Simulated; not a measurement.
## Run report: RhSe2, geometry relaxation (part 1 of 2)

System: RhSe2 (Pa-3, 12 atoms in the cell).
Method: DFT, PBE, plane-wave PAW, default files, scalar-relativistic, frozen cores, no spin polarisation.

The structure derives from an entry of the Crystallography Open Database. It belongs to a series of runs on one base structure; here: ions relaxed at fixed cell. Figures and captions count atoms from 1; the log counts them from 0 in places.

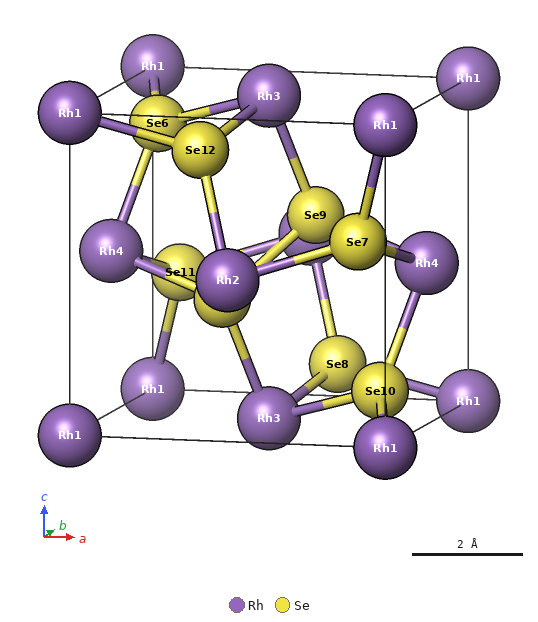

Fig. 1: The starting structure (ball-and-stick view of the cell of the calculation, seen slightly off an axis; atoms are numbered from 1 in the order of the input). Near neighbours in the crystal (not all of them lie inside the picture): Rh has 6 Se at 2.50 Å; Se has 3 Rh at 2.50 Å and 1 Se at 2.43 Å.

### Input file
```yaml
crystal:
  lattice:
    - [5.982, 0.0, 0.0]
    - [0.0, 5.982, 0.0]
    - [0.0, 0.0, 5.982]
  atoms:
    - { symbol: Rh, position: [0.0, 0.0, 0.0] }
    - { symbol: Rh, position: [0.5, 0.0, 0.5] }
    - { symbol: Rh, position: [0.5, 0.5, 0.0] }
    - { symbol: Rh, position: [0.0, 0.5, 0.5] }
    - { symbol: Se, position: [0.3827, 0.3827, 0.3827] }
    - { symbol: Se, position: [0.1173, 0.6173, 0.8827] }
    - { symbol: Se, position: [0.8827, 0.1173, 0.6173] }
    - { symbol: Se, position: [0.6173, 0.8827, 0.1173] }
    - { symbol: Se, position: [0.6173, 0.6173, 0.6173] }
    - { symbol: Se, position: [0.8827, 0.3827, 0.1173] }
    - { symbol: Se, position: [0.1173, 0.8827, 0.3827] }
    - { symbol: Se, position: [0.3827, 0.1173, 0.8827] }
kpoints:
  mp_grid: { grid: [6, 6, 6] }
scf:
  occupations: { method: fermi_dirac, width: 0.05 }
hamiltonian:
  xc: pbe
  pseudopotentials: { kind: paw, frozen_core: stored }
output:
  forces: true
  stress: true
  populations: true
  efg: {}
relax:
  f_tol: 0.02
  max_steps: 60
```

Machine: 1 thread of Intel Xeon (Granite Rapids), 64 GiB of memory available, shared host.

Run as:
```bash
dft run input.yaml --threads 1 --pin off --max-ram 3072MiB --backend cpu --events-out ev --progress --plain --runs-dir out
```

### What the program printed
```
Warning: output.stress: scf.convergence.dr2_threshold = 1e-7 eV (the SCF's general default) is looser than the 1.2e-9 eV advised for a printed stress (1e-10 eV for each atom of the cell: 12). What an SCF threshold leaves in a stress goes as its square root, and in the free energy as the threshold itself, and one threshold admits the most on a small cell: of the crystals measured, under no hybrid functional and no lock of the moments, on runs that ended without the residual-converged pass, on stresses that held no estimate of that error, the worst erred by over 100 MPa in a component at 1e-7 eV an atom and by under 5 at 1e-10. Every solve of this run answers to scf.convergence.dr2_threshold, and the tensor of one is reported: a single SCF on the reported geometry and on this run's grids (its basis.xc_grid and basis.ecutrho_ratio typed), with scf.convergence.dr2_threshold at 1.2e-9 eV or tighter, prints it and tightens no other solve. Else set scf.convergence.dr2_threshold to 1.2e-9 eV or tighter. The threshold is an SCF's pass mark: one that does not reach it within its budget of iterations ends unconverged, or closes short of it on a stop that the run arms, and scf.convergence.dr2_threshold's page says what that costs each kind of run
Rh: output.efg is read without spin–orbit coupling, which moves field gradients at and beside such atoms by some per cent and up to a factor of two; PAW files take it under magnetization.noncollinear and magnetization.spin_orbit
Engine: dft, x86_64-unknown-linux-gnu
Pseudopotentials: kind: paw
Pseudopotential: Rh, paw, valence charge 17, recommended cutoff 420 eV (normal), Rh.paw
Pseudopotential: Se, paw, valence charge 16, recommended cutoff 420 eV (normal), Se.paw
Functional definition: PBE
  parameter kappa = 0.804
  parameter beta = 0.06672455060314922
  exchange = pbe_x(kappa = kappa, mu = beta*pi^2/3)
  correlation = pbe_c(beta = beta)
Crystal: 12 atoms, lattice volume = 214.062 Å³
Basis set: ecut = 420 eV, 4139 PW (Γ), exchange–correlation on 80×80×80 points (8 copies of the dense FFT grid, shifted against one another)
Bands: 118, of which v1, the nominal top of the filled ones, is band 98 counted from 1 (97 counted from 0)
Symmetry: 24 space group operations
Space group: Pa-3 (ITA 205), of the structure as read, at distance tolerance 6.0e-5 Å
k-points: 24 of 216
Non-local potential: Rh, projectors of the file, l = 0: 3, l = 1: 2, l = 2: 2, l = 3: 1
Non-local potential: Se, projectors of the file, l = 0: 2, l = 1: 2, l = 2: 3, l = 3: 1
PAW form: soft (Blöchl's): semilocal exchange-correlation on the pseudo side does not see the compensation charge
PAW one-centre angular grid: Rh, 590 points (default); XC on 64 Gauss nodes
PAW one-centre angular grid: Se, 590 points (default); XC on 64 Gauss nodes
Initial density: superposition of atomic densities (neutral atoms: chi_scale 0, normalization atom), corrected by the library's trained network
Initial wavefunctions: pseudopotential atomic-orbital guess
Functional: x = pbe(κ = 0.804, μ = 0.2195149727645171), c = pbe(β = 0.06672455060314922)
SCF iter   1: F=—  HF=-69368.619516 eV  |F-HF|=—  |Δ(HF+E_count)|=         —  Δρ=3.07e-3  dr2=5.38e-3  ethr=1.77e-3  ⟨swp⟩=5.6  Hψ=9594  notcnv=0  defer=32
preconditioner: auto → Kerker (q_TF=auto, 2.689 Å⁻¹)  [metal: Δε(μ)=0.003 eV  Ē_g=9.760 eV  σ=0.050 eV  W_gap=0.02  n_scr=80 (ndim 8)  ℏωp=23.3 eV  f_vac=0.000  D(μ)=7.78/eV (n_scr^D=56)]
SCF iter   2: F=—  HF=-69368.624376 eV  |F-HF|=—  |Δ(HF+E_count)|=   4.86e-3  Δρ=1.70e-3  dr2=1.93e-3  ethr=2.74e-6  ⟨swp⟩=2.1  Hψ=5404  notcnv=0  defer=103
SCF iter   3: F=—  HF=-69368.625342 eV  |F-HF|=—  |Δ(HF+E_count)|=   9.66e-4  Δρ=2.39e-4  dr2=1.04e-4  ethr=9.86e-7  ⟨swp⟩=2.0  Hψ=3635  notcnv=0  defer=103
SCF iter   4: F=—  HF=-69368.625376 eV  |F-HF|=—  |Δ(HF+E_count)|=   3.41e-5  Δρ=8.44e-5  dr2=1.83e-5  ethr=5.33e-8  ⟨swp⟩=2.0  Hψ=3478  notcnv=0  defer=103
iter 5 did not close the SCF: its close was put off for the readings that it lacked (scf_convergence_deferred on its scf_iter line)
SCF iter   5: F=-69368.625381 eV  HF=-69368.625383 eV  |F-HF|=1.53e-6  |Δ(HF+E_count)|=   6.32e-6  Δρ=2.82e-5  dr2=2.23e-6  ethr=9.34e-9  ⟨swp⟩=2.0  Hψ=4875  notcnv=0  defer=103
SCF iter   6: F=-69368.625383 eV  HF=-69368.625383 eV  |F-HF|=1.62e-8  |Δ(HF+E_count)|=   2.57e-7  Δρ=1.39e-5  dr2=3.67e-7  ethr=1.14e-9  ⟨swp⟩=2.0  Hψ=8849  notcnv=0
SCF 1 converged in 6 iterations: F = -69368.625383 eV  dr2 = 3.67e-7
  greatest PAW one-centre occupation: 1.000 electrons in one spin orbital (limit 2), on the Se atom at site 10 (counted from 0), in its partial waves of l = 2
relax step   1: F+E_penalty+E_count = -69368.62538256 eV  Δ(F+E_penalty+E_count) = +0.000e0 eV  max|allowed force component| = 3.531e-1 eV/Å  Δτ_max = 0.0000 Å  (6 SCF iters, dr2 threshold 1.00e-5 eV, accepted)
Initial density: handed on by an earlier stage of this run
Initial wavefunctions: those handed on with the density
iter 1 solved again at ethr=1.94e-5 eV; its pass at ethr=3.10e-3 eV (dr2=3.80e-2 eV) is discarded
SCF iter   1: F=—  HF=-69368.747907 eV  |F-HF|=—  |Δ(HF+E_count)|=         —  Δρ=4.22e-3  dr2=4.03e-2  ethr=1.94e-5  ⟨swp⟩=1.5  Hψ=7859  notcnv=0  defer=214
preconditioner: auto → Kerker (q_TF=auto, 2.689 Å⁻¹)  [metal: Δε(μ)=0.019 eV  Ē_g=9.744 eV  σ=0.050 eV  W_gap=0.10  n_scr=80 (ndim 8)  ℏωp=23.3 eV  f_vac=0.000  D(μ)=8.03/eV (n_scr^D=80)]
SCF iter   2: F=—  HF=-69368.743882 eV  |F-HF|=—  |Δ(HF+E_count)|=   4.02e-3  Δρ=2.13e-3  dr2=1.12e-2  ethr=1.94e-5  ⟨swp⟩=1.0  Hψ=2618  notcnv=0  defer=214
SCF iter   3: F=—  HF=-69368.742321 eV  |F-HF|=—  |Δ(HF+E_count)|=   1.56e-3  Δρ=3.25e-4  dr2=2.87e-4  ethr=5.70e-6  ⟨swp⟩=2.0  Hψ=2955  notcnv=0  defer=214
SCF iter   4: F=—  HF=-69368.741813 eV  |F-HF|=—  |Δ(HF+E_count)|=   5.08e-4  Δρ=7.94e-5  dr2=1.37e-5  ethr=1.47e-7  ⟨swp⟩=2.0  Hψ=3678  notcnv=0  defer=214
iter 5 did not close the SCF: its close was put off for the readings that it lacked (scf_convergence_deferred on its scf_iter line)
SCF iter   5: F=-69368.741814 eV  HF=-69368.741817 eV  |F-HF|=2.49e-6  |Δ(HF+E_count)|=   3.69e-6  Δρ=2.63e-5  dr2=1.34e-6  ethr=7.00e-9  ⟨swp⟩=2.0  Hψ=4876  notcnv=0  defer=214
SCF iter   6: F=-69368.741816 eV  HF=-69368.741816 eV  |F-HF|=1.08e-7  |Δ(HF+E_count)|=   1.04e-6  Δρ=1.01e-5  dr2=1.65e-7  ethr=6.84e-10  ⟨swp⟩=2.0  Hψ=8861  notcnv=0
SCF 2 converged in 6 iterations: F = -69368.741816 eV  dr2 = 1.65e-7
  greatest PAW one-centre occupation: 1.000 electrons in one spin orbital (limit 2), on the Se atom at site 8 (counted from 0), in its partial waves of l = 2
relax step   2: F+E_penalty+E_count = -69368.74181588 eV  Δ(F+E_penalty+E_count) = -1.164e-1 eV  max|allowed force component| = 1.651e-1 eV/Å  Δτ_max = 0.0330 Å  (6 SCF iters, dr2 threshold 7.79e-6 eV, accepted)
SCF iter   1: F=—  HF=-69368.789022 eV  |F-HF|=—  |Δ(HF+E_count)|=         —  Δρ=4.20e-3  dr2=3.89e-2  ethr=2.03e-4  ⟨swp⟩=4.2  Hψ=5611  notcnv=0  defer=212
preconditioner: auto → Kerker (q_TF=auto, 2.689 Å⁻¹)  [metal: Δε(μ)=0.018 eV  Ē_g=9.741 eV  σ=0.050 eV  W_gap=0.09  n_scr=80 (ndim 8)  ℏωp=23.3 eV  f_vac=0.000  D(μ)=8.18/eV (n_scr^D=80)]
SCF iter   2: F=—  HF=-69368.784940 eV  |F-HF|=—  |Δ(HF+E_count)|=   4.08e-3  Δρ=2.16e-3  dr2=1.19e-2  ethr=1.98e-5  ⟨swp⟩=1.0  Hψ=3268  notcnv=0  defer=208
SCF iter   3: F=—  HF=-69368.783145 eV  |F-HF|=—  |Δ(HF+E_count)|=   1.80e-3  Δρ=3.27e-4  dr2=2.24e-4  ethr=6.09e-6  ⟨swp⟩=2.0  Hψ=2968  notcnv=0  defer=208
SCF iter   4: F=—  HF=-69368.782514 eV  |F-HF|=—  |Δ(HF+E_count)|=   6.31e-4  Δρ=9.11e-5  dr2=2.66e-5  ethr=1.14e-7  ⟨swp⟩=2.0  Hψ=3922  notcnv=0  defer=208
iter 5 did not close the SCF: its close was put off for the readings that it lacked (scf_convergence_deferred on its scf_iter line)
SCF iter   5: F=-69368.782514 eV  HF=-69368.782515 eV  |F-HF|=7.76e-7  |Δ(HF+E_count)|=   1.45e-6  Δρ=2.79e-5  dr2=1.36e-6  ethr=1.36e-8  ⟨swp⟩=2.4  Hψ=4104  notcnv=0  defer=208
SCF iter   6: F=-69368.782515 eV  HF=-69368.782515 eV  |F-HF|=1.50e-7  |Δ(HF+E_count)|=   1.37e-7  Δρ=8.43e-6  dr2=1.07e-7  ethr=6.95e-10  ⟨swp⟩=2.0  Hψ=8993  notcnv=0
SCF 3 converged in 6 iterations: F = -69368.782515 eV  dr2 = 1.07e-7
relax step   3: F+E_penalty+E_count = -69368.78251502 eV  Δ(F+E_penalty+E_count) = -4.070e-2 eV  max|allowed force component| = 1.977e-2 eV/Å  Δτ_max = 0.0328 Å  (6 SCF iters, dr2 threshold 1.70e-6 eV, accepted)
iter 1 solved again at ethr=5.48e-11 eV; its pass at ethr=3.10e-3 eV (dr2=1.07e-7 eV) is discarded
SCF iter   1: F=—  HF=-69368.783148 eV  |F-HF|=—  |Δ(HF+E_count)|=         —  Δρ=8.48e-6  dr2=1.07e-7  ethr=5.48e-11  ⟨swp⟩=1.0  Hψ=6724  notcnv=0  defer=208
preconditioner: auto → Kerker (q_TF=auto, 2.689 Å⁻¹)  [metal: Δε(μ)=0.003 eV  Ē_g=9.746 eV  σ=0.050 eV  W_gap=0.02  n_scr=80 (ndim 8)  ℏωp=23.3 eV  f_vac=0.000  D(μ)=8.16/eV (n_scr^D=80)]
SCF iter   2: F=—  HF=-69368.782515 eV  |F-HF|=—  |Δ(HF+E_count)|=   6.33e-4  Δρ=5.39e-6  dr2=5.14e-8  ethr=5.10e-11  ⟨swp⟩=2.2  Hψ=10192  notcnv=0
iter 3 did not close the SCF: its close was put off for the readings that it lacked (scf_convergence_deferred on its scf_iter line)
SCF iter   3: F=-69368.782515 eV  HF=-69368.782515 eV  |F-HF|=9.44e-9  |Δ(HF+E_count)|=   1.92e-8  Δρ=3.09e-6  dr2=1.82e-8  ethr=2.62e-11  ⟨swp⟩=1.0  Hψ=2608  notcnv=0  defer=208
iter 4 did not close the SCF: its close was put off for the readings that it lacked (scf_convergence_deferred on its scf_iter line)
SCF iter   4: F=-69368.782515 eV  HF=-69368.782515 eV  |F-HF|=0.00e0  |Δ(HF+E_count)|=   1.22e-8  Δρ=5.70e-7  dr2=9.67e-10  ethr=9.30e-12  ⟨swp⟩=2.0  Hψ=3628  notcnv=0  defer=208
iter 5 did not close the SCF: its close was put off for the readings that it lacked (scf_convergence_deferred on its scf_iter line)
SCF iter   5: F=-69368.782515 eV  HF=-69368.782515 eV  |F-HF|=1.46e-11  |Δ(HF+E_count)|=  2.62e-10  Δρ=1.11e-7  dr2=1.99e-11  ethr=1.00e-12  ⟨swp⟩=2.6  Hψ=3460  notcnv=0  defer=208
SCF iter   6: F=-69368.782515 eV  HF=-69368.782515 eV  |F-HF|=1.46e-11  |Δ(HF+E_count)|=    0.00e0  Δρ=2.80e-8  dr2=1.75e-12  ethr=1.00e-12  ⟨swp⟩=1.0  Hψ=5536  notcnv=0
SCF 4 converged in 6 iterations: F = -69368.782515 eV  dr2 = 1.75e-12
relax step   4: F+E_penalty+E_count = -69368.78251513 eV  Δ(F+E_penalty+E_count) = -1.109e-7 eV  max|allowed force component| = 1.978e-2 eV/Å  Δτ_max = 0.0000 Å  (6 SCF iters, accepted)
```

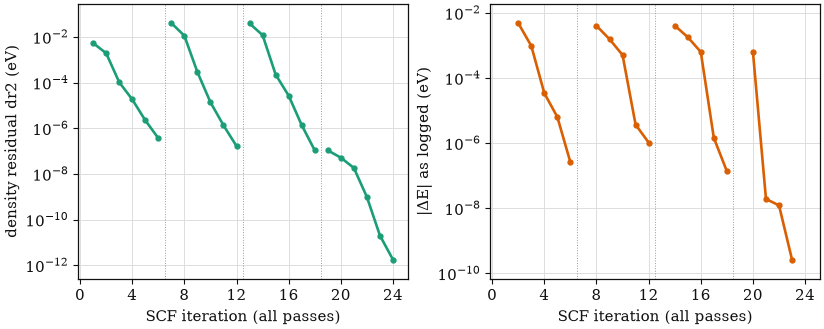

Fig. 2: Convergence of the self-consistent field: density residual dr2 and size of the energy change against the SCF iteration. The dotted lines part the SCF passes of the relaxation: geometry steps, rejected trials and re-solves on a re-selected basis. The passes take 6, 6, 6 and 6 iterations.

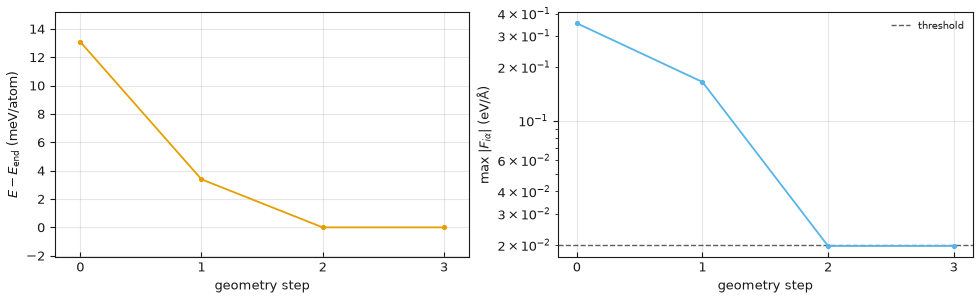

Fig. 3: Progress of the relaxation, step by step (the first geometry is step 0 here and step 1 in the log).

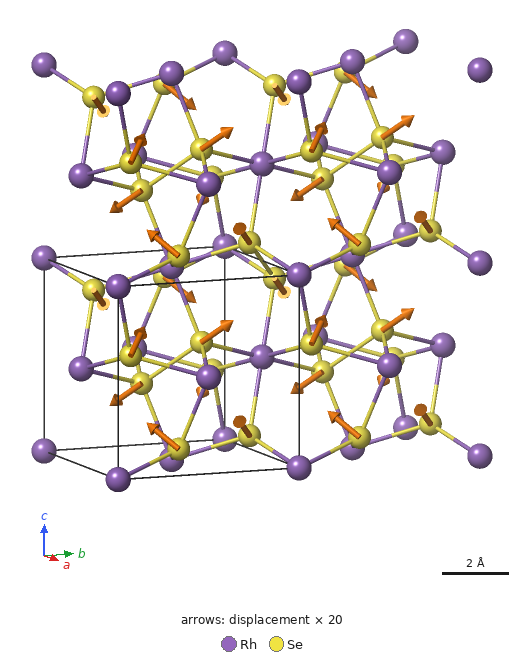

Fig. 4: The starting structure with the displacements as orange arrows, magnified 20 times (ball-and-stick view of the cell of the calculation, repeated 1 × 2 × 2, seen slightly off an axis). After 3 geometry steps the energy has fallen by 13.1 meV per atom. The largest force component goes from 0.35 to 0.02 eV/Å. The largest moves, 0.066 Å, are those of 8 atoms (Se5, Se6, Se7, Se8 and others). Rh stays in place. The cell stays as it was. Among the contacts that change: Se5–Se9 2.431 → 2.562 Å, Rh1–Se10 2.495 → 2.482 Å. The space group stays Pa-3 (No. 205). (Atoms are counted from 1 in the order of the input.)

```
NSCF: frozen V_eff on 24 k-points
the band table was solved once a step of the walk had ended and its energy, with any forces and stress, was formed, with the checks that follow a solve (11041 applications of the Hamiltonian). They found nothing against the state; the energy, forces and stress were not computed again (output.eigenvalues in the input reference)
SCF converged after 6 iterations
Free energy (F): -69368.782515 eV
Harris-Foulkes:  -69368.782515 eV  (|F-HF|=1.46e-11)
Internal energy: -69368.714679 eV  (E = F + TS)
E sigma→0 (E₀):  -69368.748597 eV
Entropy (-TS):   -0.067836 eV (-5.653 meV/atom)
Fermi energy:    15.006410 eV
--- Per-component energies (eV) ---
  E_band       = -3250.112976
  E_kinetic    = 3254.740559
  E_local      = -24371.393087  (includes V_loc(G=0)·N_el)
  E_nonlocal   = -3329.498253
  E_hartree    = 11228.696785
  E_xc         = -1725.702140
  E_vxc        = -1906.451102  (∫ρ·V_xc dr)
  E_paw        = -29650.818186  (= ΣΔE_a)
  E_vpaw       = 645.096495  (= ΣTr[D̂ρ^β])
  E_aug_tail   = -0.001255  (compensation charges beyond the density's cutoff)
  E_ewald      = -24774.739103
  E_smearing   = -0.067836  (= −TS)
  E_closure    = -0.000000  (closes the sum)
  Σ components = -69368.782515   (vs F -69368.782515, Δ=0.00e0)
--- Forces (eV/Å), atoms counted from 1 ---
  atom   1  Rh     0.00000000    -0.00000000    -0.00000000
  atom   2  Rh     0.00000000    -0.00000000    -0.00000000
  atom   3  Rh     0.00000000    -0.00000000     0.00000000
  atom   4  Rh     0.00000000    -0.00000000    -0.00000000
  atom   5  Se    -0.01978087    -0.01978087    -0.01978087
  atom   6  Se     0.01978087     0.01978087    -0.01978087
  atom   7  Se    -0.01978087     0.01978087     0.01978087
  atom   8  Se     0.01978087    -0.01978087     0.01978087
  atom   9  Se     0.01978087     0.01978087     0.01978087
  atom  10  Se    -0.01978087    -0.01978087     0.01978087
  atom  11  Se     0.01978087    -0.01978087    -0.01978087
  atom  12  Se    -0.01978087     0.01978087    -0.01978087
  max |Σ_I F_I| component: 1.73e-17 eV/Å
--- Stress (GPa, compression-positive) ---
        6.514057       0.000000       0.000000
        0.000000       6.514057       0.000000
        0.000000       0.000000       6.514057
  P = ⅓ Tr σ = 6.5141 GPa (65.141 kbar)
```

The run behind this (12 atoms in its input) needed 71 s of wall time on one thread of Intel Xeon 6975P-C (Granite Rapids). The machine was shared, and the program was a development build.
